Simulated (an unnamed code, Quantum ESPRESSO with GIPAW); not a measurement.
# CH2O3: relaxing the structure ahead of an NMR calculation

Aim: relax the atoms of CH2O3 and see how far that moves its NMR shieldings.

Program: Quantum ESPRESSO with GIPAW 8.0dev (patched build). Level of theory: DFT, PBEsol, plane-wave PAW (pslibrary 1.0.0 recipes), relaxation. Results are calculated unless marked as measured.

## 1. The structure

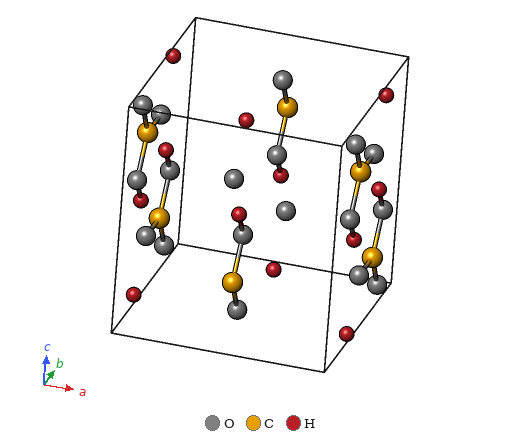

The starting structure, seen from a free direction (oxygen grey, carbon orange, hydrogen red). This picture shows the conventional cell, with its axes. Bonds to atoms that aren't drawn are left out. Some periodic images of atoms are drawn too.

## 2. Relaxation

The atoms that the input leaves free are moved downhill until their forces fall under the threshold; the cell stays fixed.

Contents of relax.in:

```
&control
  calculation = 'relax'
  prefix = 'x'
  outdir = './tmp/'
  pseudo_dir = './'
  nstep = 50
  forc_conv_thr = 6.0d-04
  etot_conv_thr = 1.0d-05
/
&system
  ibrav = 0
  nat = 12
  ntyp = 3
  ecutwfc = 50
  ecutrho = 330
  nbnd = 24
/
&electrons
  conv_thr = 1.0d-08
  mixing_beta = 0.7
  electron_maxstep = 100
/
&ions
/
ATOMIC_SPECIES
  O 15.999 O.pbesol-n-kjpaw_psl.1.0.0-gipaw.UPF
  C 12.011 C.pbesol-n-kjpaw_psl.1.0.0-gipaw.UPF
  H 1.008 H.pbesol-kjpaw_psl.1.0.0-gipaw.UPF
CELL_PARAMETERS angstrom
  2.93265474 -3.13985607 0.00000000
  2.93265474 3.13985607 0.00000000
  0.00000000 0.00000000 6.55009852
ATOMIC_POSITIONS crystal
  O 0.76800343 0.23199657 0.58433840
  O 0.76800343 0.23199657 0.91566160
  O 0.23199657 0.76800343 0.08433840
  O 0.23199657 0.76800343 0.41566160
  O 0.45320305 0.54679695 0.75000000
  O 0.54679695 0.45320305 0.25000000
  C 0.65333655 0.34666345 0.75000000
  C 0.34666345 0.65333655 0.25000000
  H 0.67608221 0.32391779 0.45818122
  H 0.67608221 0.32391779 0.04181878
  H 0.32391779 0.67608221 0.95818122
  H 0.32391779 0.67608221 0.54181878
K_POINTS automatic
  3 3 2 0 0 0
```

On the command line:

```
$ mpirun -np 4 pw.x -nk 4 -in relax.in > relax.out
```

The log of the run:

```text
using ibrav=0 with symmetry is DISCOURAGED, use correct ibrav instead

     bravais-lattice index     =            0
     lattice parameter (alat)  =       8.1190  a.u.
     unit-cell volume          =     814.0388 (a.u.)^3
     number of atoms/cell      =           12
     number of atomic types    =            3
     number of electrons       =        48.00
     number of Kohn-Sham states=           24
     kinetic-energy cutoff     =      50.0000  Ry
     charge density cutoff     =     330.0000  Ry
     scf convergence threshold =      1.0E-08
     mixing beta               =       0.7000
     number of iterations used =            8  plain     mixing
     energy convergence thresh.=      1.0E-05
     force convergence thresh. =      6.0E-04
     Exchange-correlation= SLA-PW-PSX-PSC
                           (   1   4  10   8   0   0   0)
     nstep                     =           50

     celldm(1)=   8.119043  celldm(2)=   0.000000  celldm(3)=   0.000000
     celldm(4)=   0.000000  celldm(5)=   0.000000  celldm(6)=   0.000000

     crystal axes: (cart. coord. in units of alat)
               a(1) = (   0.682582  -0.730809   0.000000 )
               a(2) = (   0.682582   0.730809   0.000000 )
               a(3) = (   0.000000   0.000000   1.524551 )

     reciprocal axes: (cart. coord. in units 2 pi/alat)
               b(1) = (  0.732512 -0.684173  0.000000 )
               b(2) = (  0.732512  0.684173 -0.000000 )
               b(3) = ( -0.000000  0.000000  0.655931 )

     PseudoPot. # 1 for O  read from file:
     ./O.pbesol-n-kjpaw_psl.1.0.0-gipaw.UPF

     PseudoPot. # 2 for C  read from file:
     ./C.pbesol-n-kjpaw_psl.1.0.0-gipaw.UPF

     PseudoPot. # 3 for H  read from file:
     ./H.pbesol-kjpaw_psl.1.0.0-gipaw.UPF

     atomic species   valence    mass     pseudopotential
     O                 6.00    15.99900     O ( 1.00)
     C                 4.00    12.01100     C ( 1.00)
     H                 1.00     1.00800     H ( 1.00)

      8 Sym. Ops., with inversion, found ( 4 have fractional translation)

   Cartesian axes

     site n.     atom                  positions (alat units)
         1        O      tau(   1) = (   0.6825822  -0.3917185   0.8908535  )
         2        O      tau(   2) = (   0.6825822  -0.3917185   1.3959725  )
         3        O      tau(   3) = (   0.6825822   0.3917185   0.1285782  )
         4        O      tau(   4) = (   0.6825822   0.3917185   0.6336972  )
         5        O      tau(   5) = (   0.6825822   0.0683992   1.1434130  )
         6        O      tau(   6) = (   0.6825822  -0.0683992   0.3811377  )
         7        C      tau(   7) = (   0.6825822  -0.2241194   1.1434130  )
         8        C      tau(   8) = (   0.6825822   0.2241194   0.3811377  )
         9        H      tau(   9) = (   0.6825822  -0.2573649   0.6985205  )
        10        H      tau(  10) = (   0.6825822  -0.2573649   0.0637548  )
        11        H      tau(  11) = (   0.6825822   0.2573649   1.4607958  )
        12        H      tau(  12) = (   0.6825822   0.2573649   0.8260302  )

     number of k points=     8
                       cart. coord. in units 2pi/alat
        k(    1) = (   0.0000000   0.0000000   0.0000000), wk =   0.1111111
        k(    2) = (   0.0000000   0.0000000  -0.3279655), wk =   0.1111111
        k(    3) = (   0.2441708   0.2280578   0.0000000), wk =   0.4444444
        k(    4) = (   0.2441708   0.2280578  -0.3279655), wk =   0.4444444
        k(    5) = (   0.4883417   0.0000000   0.0000000), wk =   0.2222222
        k(    6) = (   0.4883417   0.0000000  -0.3279655), wk =   0.2222222
        k(    7) = (  -0.0000000  -0.4561156   0.0000000), wk =   0.2222222
        k(    8) = (  -0.0000000  -0.4561156  -0.3279655), wk =   0.2222222

     Dense  grid:    82397 G-vectors     FFT dimensions: (  48,  48,  72)

     Smooth grid:    38909 G-vectors     FFT dimensions: (  40,  40,  60)

     Check: negative core charge=   -0.000007

     Initial potential from superposition of free atoms

     starting charge      47.9999, renormalised to      48.0000
     Starting wfcs are   36 randomized atomic wfcs

     Self-consistent Calculation

     iteration #  1     ecut=    50.00 Ry     beta= 0.70
     Davidson diagonalization with overlap
     ethr =  1.00E-02,  avg # of iterations =  2.0

     total energy              =    -287.00967796 Ry
     estimated scf accuracy    <       1.48734231 Ry

     iteration #  2     ecut=    50.00 Ry     beta= 0.70
     Davidson diagonalization with overlap
     ethr =  3.10E-03,  avg # of iterations =  7.2

     total energy              =    -287.84636967 Ry
     estimated scf accuracy    <       0.54692318 Ry

     iteration #  3     ecut=    50.00 Ry     beta= 0.70
     Davidson diagonalization with overlap
     ethr =  1.14E-03,  avg # of iterations =  4.4

     total energy              =    -287.87267647 Ry
     estimated scf accuracy    <       0.14015711 Ry

     iteration #  4     ecut=    50.00 Ry     beta= 0.70
     Davidson diagonalization with overlap
     ethr =  2.92E-04,  avg # of iterations =  7.5

     total energy              =    -287.98798695 Ry
     estimated scf accuracy    <       0.04991979 Ry

     iteration #  5     ecut=    50.00 Ry     beta= 0.70
     Davidson diagonalization with overlap
[...]
estimated scf accuracy    <       0.01028253 Ry

     [... 171 further iterations ...]
[...]
End of self-consistent calculation
     [one-electron energies left out]

!    total energy              =    -288.01395942 Ry
     total all-electron energy =     -1056.746105 Ry
[...]
The total energy is the sum of the following terms:
     one-electron contribution =    -152.17618773 Ry
     hartree contribution      =      96.31975552 Ry
     xc contribution           =     -56.05491640 Ry
     ewald contribution        =    -109.24708527 Ry
     one-center paw contrib.   =     -66.85552555 Ry

     convergence has been achieved in   7 iterations

     Forces acting on atoms (cartesian axes, Ry/au):

     atom    1 type  1   force =    -0.00000000    0.00016846   -0.00057310
     atom    2 type  1   force =    -0.00000000    0.00016846    0.00057310
     atom    3 type  1   force =     0.00000000   -0.00016846   -0.00057310
     atom    4 type  1   force =     0.00000000   -0.00016846    0.00057310
     atom    5 type  1   force =     0.00000000   -0.00017256    0.00000000
     atom    6 type  1   force =    -0.00000000    0.00017256    0.00000000
     atom    7 type  2   force =    -0.00000000    0.00105441    0.00000000
     atom    8 type  2   force =     0.00000000   -0.00105441   -0.00000000
     atom    9 type  3   force =     0.00000000   -0.00066038   -0.00010969
     atom   10 type  3   force =    -0.00000000   -0.00066038    0.00010969
[...]
Total force =     0.002346     Total SCF correction =     0.000023
     Energy error            =      5.8E-06 Ry
     Gradient error          =      1.1E-03 Ry/Bohr

     number of scf cycles    =  12
     number of bfgs steps    =  11

     energy             old  =    -288.0139536636 Ry
     energy             new  =    -288.0139594218 Ry

     CASE: energy            _new < energy            _old

     new trust radius        =       0.0010851892 bohr
     new conv_thr            =            1.0E-10 Ry

ATOMIC_POSITIONS (crystal)
O                0.7634405336        0.2365594664        0.5837790391
O                0.7634405336        0.2365594664        0.9162209609
O                0.2365594664        0.7634405336        0.0837790391
O                0.2365594664        0.7634405336        0.4162209609
O                0.4485010326        0.5514989674        0.7500000000
O                0.5514989674        0.4485010326        0.2500000000
C                0.6504172524        0.3495827476        0.7500000000
C                0.3495827476        0.6504172524        0.2500000000
H                0.6699997820        0.3300002180        0.4534742943
H                0.6699997820        0.3300002180        0.0465257057
[...]
XML data file
     NEW-OLD atomic charge density approx. for the potential

     Check: negative core charge=   -0.000007

     Self-consistent Calculation

[...]
Threshold (ethr) on eigenvalues was too large:
     Diagonalizing with lowered threshold

[...]
total energy              =    -288.01396311 Ry
[...]
iteration #  5     ecut=    50.00 Ry     beta= 0.70
     Davidson diagonalization with overlap
     ethr =  4.03E-11,  avg # of iterations =  8.2

     total energy              =    -288.01396312 Ry
     estimated scf accuracy    <          4.4E-09 Ry

     iteration #  6     ecut=    50.00 Ry     beta= 0.70
     Davidson diagonalization with overlap
     ethr =  9.23E-12,  avg # of iterations =  7.9

     total energy              =    -288.01396313 Ry
     estimated scf accuracy    <          1.4E-09 Ry

     iteration #  7     ecut=    50.00 Ry     beta= 0.70
     Davidson diagonalization with overlap
     ethr =  2.90E-12,  avg # of iterations =  6.9

     total energy              =    -288.01396313 Ry
     estimated scf accuracy    <          2.6E-10 Ry

     iteration #  8     ecut=    50.00 Ry     beta= 0.70
     Davidson diagonalization with overlap
     ethr =  5.49E-13,  avg # of iterations =  5.4

     total energy              =    -288.01396313 Ry
     estimated scf accuracy    <          2.7E-10 Ry

     iteration #  9     ecut=    50.00 Ry     beta= 0.70
     Davidson diagonalization with overlap
     ethr =  5.49E-13,  avg # of iterations =  5.6

     End of self-consistent calculation
     [one-electron energies left out]

!    total energy              =    -288.01396313 Ry
     total all-electron energy =     -1056.746108 Ry
     estimated scf accuracy    <          2.2E-12 Ry

     The total energy is the sum of the following terms:
     one-electron contribution =    -152.17857950 Ry
     hartree contribution      =      96.32077848 Ry
     xc contribution           =     -56.05550553 Ry
     ewald contribution        =    -109.24514953 Ry
     one-center paw contrib.   =     -66.85550705 Ry

     convergence has been achieved in   9 iterations

     Forces acting on atoms (cartesian axes, Ry/au):

[...]
atom    8 type  2   force =    -0.00000000   -0.00028717   -0.00000000
     atom    9 type  3   force =    -0.00000000   -0.00038913   -0.00025383
     atom   10 type  3   force =     0.00000000   -0.00038913    0.00025383
     atom   11 type  3   force =     0.00000000    0.00038913   -0.00025383
     atom   12 type  3   force =    -0.00000000    0.00038913    0.00025383

     Total force =     0.001053     Total SCF correction =     0.000003
     Energy error            =      3.7E-06 Ry
     Gradient error          =      3.9E-04 Ry/Bohr

     bfgs converged in  13 scf cycles and  12 bfgs steps
     (criteria: energy <  1.0E-05 Ry, force <  6.0E-04 Ry/Bohr)

     End of BFGS Geometry Optimization

     Final energy             =    -288.0139631269 Ry

     File ./tmp/x.bfgs deleted, as requested
Begin final coordinates

ATOMIC_POSITIONS (crystal)
[...]
C                0.3495827476        0.6504172524        0.2500000000
H                0.6699997820        0.3300002180        0.4534742943
H                0.6699997820        0.3300002180        0.0465257057
H                0.3300002180        0.6699997820        0.9534742943
H                0.3300002180        0.6699997820        0.5465257057
End final coordinates

     XML data file, charge density, pseudopotentials, collected wavefunctions

   JOB DONE.
```

Elapsed: 5.2 min, on 4 MPI ranks of Arm Neoverse N1, shared host; peak memory 0.43 GiB; 21 min of CPU time.

Relaxation path:

```
step  energy less that of the first step (eV)  largest force (eV/Å)
   1                                   0.0000                0.6089
   2                                  -0.0170                0.4755
   3                                  -0.0243                0.1405
   4                                  -0.0280                0.1287
   5                                  -0.0307                0.1416
   6                                  -0.0318                0.1258
   7                                  -0.0329                0.0865
   8                                  -0.0340                0.0680
   9                                  -0.0355                0.0863
  10                                  -0.0371                0.0853
  11                                  -0.0381                0.0480
  12                                  -0.0381                0.0271
  13                                  -0.0382                0.0119
```

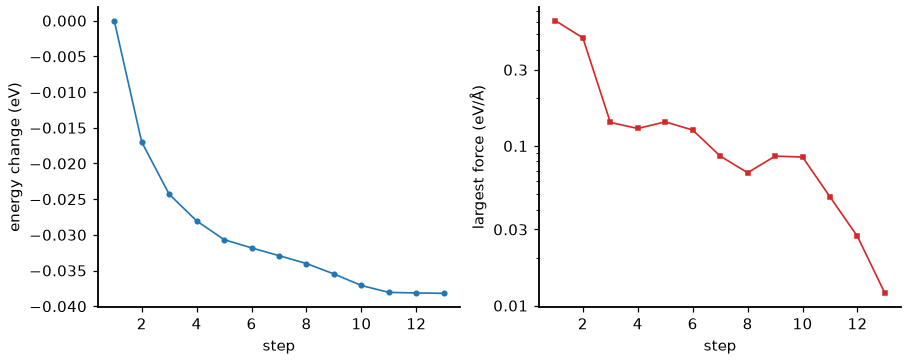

Energy and largest force along the relaxation.

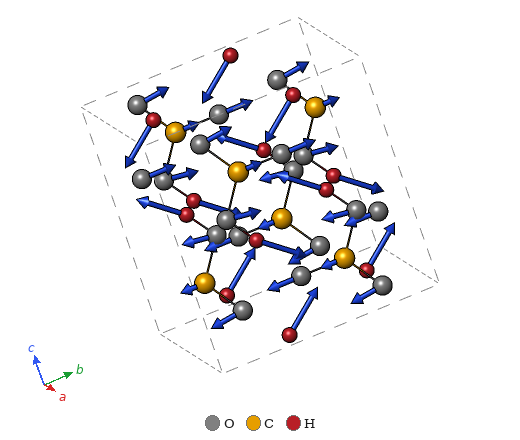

Displacements in the relaxation, exaggerated; the longest in the cell stands for 0.05 Å. Bonds to atoms that aren't drawn are left out. Some periodic images of atoms are drawn too.

The atoms that moved most (Å):

```
atom     dx      dy      dz  length
 H10  0.000   0.038   0.031   0.049
 H12  0.000  -0.038   0.031   0.049
  H9  0.000   0.038  -0.031   0.049
 H11  0.000  -0.038  -0.031   0.049
  O6  0.000  -0.030   0.000   0.030
  O5  0.000   0.030   0.000   0.030
  O1  0.000   0.029  -0.004   0.029
  O2  0.000   0.029   0.004   0.029
```

The relaxed structure:

```
CELL_PARAMETERS angstrom
2.93265 -3.13986 0.00000
2.93265 3.13986 0.00000
0.00000 0.00000 6.55010
ATOMIC_POSITIONS crystal
O 0.76344 0.23656 0.58378
O 0.76344 0.23656 0.91622
O 0.23656 0.76344 0.08378
O 0.23656 0.76344 0.41622
O 0.44850 0.55150 0.75000
O 0.55150 0.44850 0.25000
C 0.65042 0.34958 0.75000
C 0.34958 0.65042 0.25000
H 0.67000 0.33000 0.45347
H 0.67000 0.33000 0.04653
H 0.33000 0.67000 0.95347
H 0.33000 0.67000 0.54653
```

The relaxation ends 3.2 meV an atom lower, with a largest force of 0.012 eV/Å.

## 3. Shieldings on the relaxed structure

The current that a uniform magnetic field induces gives the shielding at each nucleus.

pw.x and gipaw.x (a patched development version of Quantum ESPRESSO), PBEsol, 55 Ry, mesh 4×4×3.

Contents of nmr.in:

```
&inputgipaw
  job = 'nmr'
  prefix = 'x'
  tmp_dir = './tmp/'
  restart_mode = 'from_scratch'
  verbosity = 'low'
  q_gipaw = 0.01
  spline_ps = .true.
  conv_threshold = 1.0d-11
  use_nmr_macroscopic_shape = .false.
  pawproj(1) = .true.
  pawproj(2) = .true.
  pawproj(3) = .true.
/
```

On the command line:

```
$ mpirun -np 4 gipaw.x -in nmr.in > nmr.out
```

The log of the run:

```text
[banner, memory and clock lines left out]
[a note of our patched build left out]

     Parallelizing q-star over 1 images

     IMPORTANT: XC functional enforced from input :
     Exchange-correlation= PBESOL
                           (   1   4  10   8   0   0   0)
     Any further DFT definition will be discarded
     Please, verify this is what you really want

     Check: negative core charge=   -0.000007
[...]
projs nearly linearly dependent: l=0  n1,n2= 1, 2  s=  0.99970544
[...]
alpha_pv=     44.4140 eV

     spline_ps is .false., expect some extrapolation errors

     q-space interpolation up to    66.00 Rydberg

     GIPAW job: nmr
     NMR macroscopic correction: no
[...]
Computing the magnetic susceptibility     isolve=0    ethr=  0.1000E-10
     Starting from scratch
     k-point #    1 of    14      pool #  1    cpu time:       0.9
[...]
End of magnetic susceptibility calculation

     f-sum rule (1st term):
           -44.8304          0.0000          0.0000
[...]
Atom  3  O   pos: (  0.682582  0.385049  0.127725)  Total sigma:         105.69
[...]
Atom  4  O   pos: (  0.682582  0.385049  0.634550)  Total sigma:         105.69
[...]
Atom  5  O   pos: (  0.682582  0.075272  1.143413)  Total sigma:          60.30
[...]
O       5    anisotropy:    172.18    eta:    0.8450
[...]
Atom  6  O   pos: (  0.682582 -0.075272  0.381138)  Total sigma:          60.30
[...]
Atom  7  C   pos: (  0.682582 -0.219853  1.143413)  Total sigma:           0.29
[...]
C       7    anisotropy:     76.91    eta:    0.7583
[...]
Atom  8  C   pos: (  0.682582  0.219853  0.381138)  Total sigma:           0.29
[...]
Atom  9  H   pos: (  0.682582 -0.248475  0.691345)  Total sigma:           9.24
[...]
H       9    anisotropy:     28.86    eta:    0.1437
[...]
Atom 10  H   pos: (  0.682582 -0.248475  0.070931)  Total sigma:           9.24
[...]
Atom 11  H   pos: (  0.682582  0.248475  1.453620)  Total sigma:           9.24
[...]
Atom 12  H   pos: (  0.682582  0.248475  0.833206)  Total sigma:           9.24
[...]
```

Elapsed: 7.4 min, on 4 MPI ranks; peak memory 0.34 GiB; 30 min of CPU time.

Before and after:

```
site  atom no.  mean bond before (Å)  after (Å)  σ_iso before (ppm)  after (ppm)
O(1)         1                 1.155      1.168               113.8        105.7
O(2)         5                 1.257      1.268                58.3         60.3
   C         7                 1.287      1.289                 1.6          0.3
   H         9                 1.008      1.036               10.77         9.24
```

## 4. Outcome

```yaml
sigma_iso_of_o_1: 105.7 ppm
sigma_iso_of_o_2: 60.3 ppm
sigma_iso_of_c: 0.3 ppm
sigma_iso_of_h: 9.24 ppm
```

**Reading.** The largest change of shielding is -8.1 ppm, on O(1). The largest move of an atom is 0.049 Å in the cell's frame. Hydrogen's values are less sure: spans of ¹H carry errors of some ppm on PAW files, the bulk susceptibility matters on its narrow scale, and it is treated as a fixed classical nucleus at 0 K. In PBE checks against another PAW code, field gradients made this way came out (cores as stored) 4 to 9 % larger on O (three silicas and corundum) and 6 % smaller on Al (corundum alone). This build of gipaw.x prints that it is not audited and that its numbers are no references by themselves. The session's other runs are not shown; 0 of its 14 runs failed.

[Banner, clock, file and message-heading lines were taken out of the pw.x and gipaw.x logs.]

[Logs are printed without paths, hosts, clocks, repeated set-up lines and the standing remarks that a program may print on its own settings, such as how far it seeks lower states.]

[Hosts, paths, dates, database ids (printed as entryN), source tags and the programs' standing remarks are cut or masked in the printed files.]
